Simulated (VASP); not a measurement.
# CuI: electron bands

CuI in the cubic space group F4̄3m; a = 6.032 Å. The plot shows bands calculated in VASP with the TB-mBJ functional (a plane-wave cutoff of 350 eV and 6 × 6 × 6 k-points). Dots are the computed points. Zero is the top of the valence band.

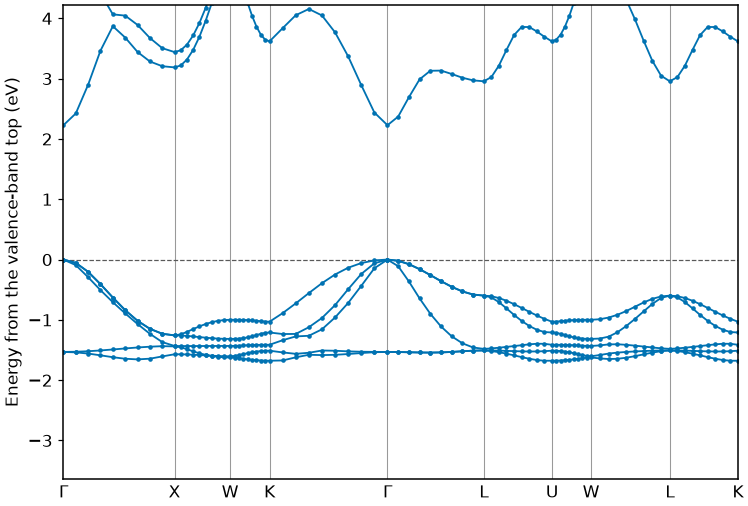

## Exercises

1. Where on the path is the highest filled state?
2. Where does the lowest empty state lie?
3. Is the gap on this path direct, and how large is it?

## Answers

1. At Γ.
2. At Γ.
3. Direct, 2.23 eV.

The run leaves out spin–orbit coupling, which for I splits and shifts bands noticeably.

Measured cost: 30 s on 4 MPI ranks of Intel Xeon 6975P-C (Granite Rapids), shared host (VASP, SCF and bands, TB-mBJ, CuI, 2 atoms, k-mesh 6×6×6, cutoff 350 eV).
